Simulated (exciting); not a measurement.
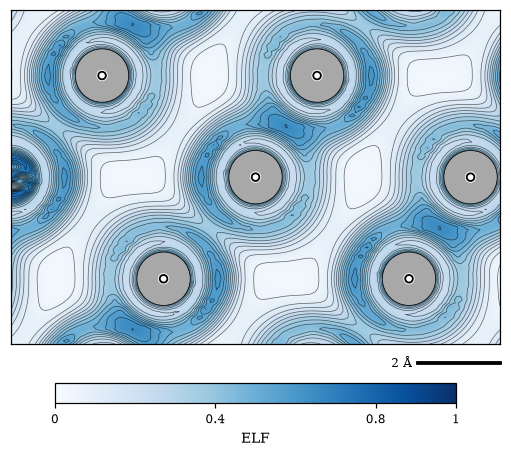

The picture shows: Sb. Electron localisation function on the (110) plane of the conventional cell. Circles mark the nuclei in the plane (Sb). Grey discs cover the atomic cores.

Space group R-3m.

The calculation used Kohn-Sham DFT of a periodic cell, PBE, all-electron LAPW+lo, shipped species files in exciting.

The calculation treats all electrons.

```xyz
6
Lattice="4.3084 0.0000 0.0000 -2.1542 3.7312 0.0000 0.0000 0.0000 11.2740" Properties=species:S:1:pos:R:3 pbc="T T T"
Sb    2.1542    1.2437    1.1256
Sb    0.0000    2.4875    4.8837
Sb    0.0000    0.0000    8.6416
Sb    0.0000    0.0000    2.6324
Sb    2.1542    1.2437    6.3903
Sb    0.0000    2.4875   10.1484
```

Question: Read the bonding off the picture.

Answer: Atoms in the plane: Sb.
Sb–Sb (2.91 Å): the ELF peaks at about 0.65 between the atoms.

Timing: the PBE band structure behind this (2 atoms in its input) took 4.4 min on one thread of Arm Neoverse V2. The command was `OMP_NUM_THREADS=1 exciting_smp`. The host was shared with other jobs.
